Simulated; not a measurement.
# AgCl: electron bands

AgCl in the cubic space group Fm3̄m; a = 5.597 Å. The plot shows bands calculated with the PBE functional (a plane-wave cutoff of 420 eV and 8 × 8 × 8 k-points). Dots are the computed points. Zero is the top of the valence band.

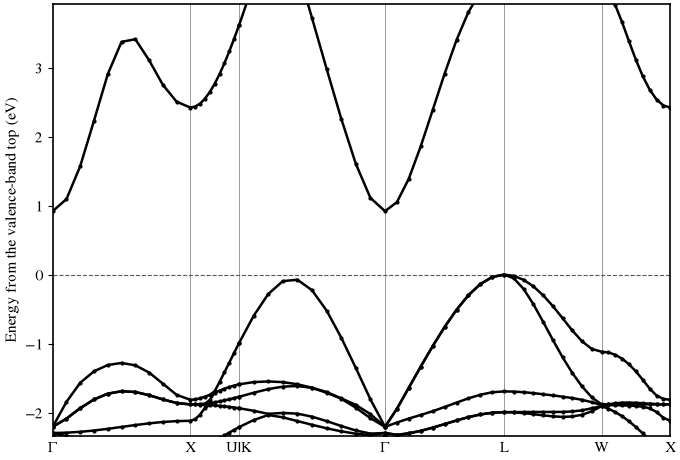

On the lines shown, the highest filled state is at L, the lowest empty one at Γ. The gap between them is 0.92 eV and indirect; the smallest vertical gap is 2.92 eV, between Γ and K (about 10 % of the way from Γ). Gaps from PBE tend to fall short of measured ones, often by a third or more. Spin–orbit coupling isn't included.

| point | highest filled (eV) | lowest empty (eV) | difference (eV) |
| --- | --- | --- | --- |
| Γ | −2.21 | 0.92 | 3.13 |
| X | −1.81 | 2.42 | 4.24 |
| U | −0.99 | 3.61 | 4.61 |
| K | −0.99 | 3.61 | 4.61 |
| L | 0.00 | 4.31 | 4.31 |
| W | −1.12 | 4.16 | 5.27 |

Some of these levels lie outside the frame of the plot.

Cost of the run (SCF and bands, PBE, AgCl, 2 atoms, k-mesh 8×8×8, cutoff 420 eV): 5 s of wall time on 1 × NVIDIA H100 80GB HBM3 (shared by up to 6 runs) with 3 threads of AMD EPYC 7R13 (Zen 3), shared host.
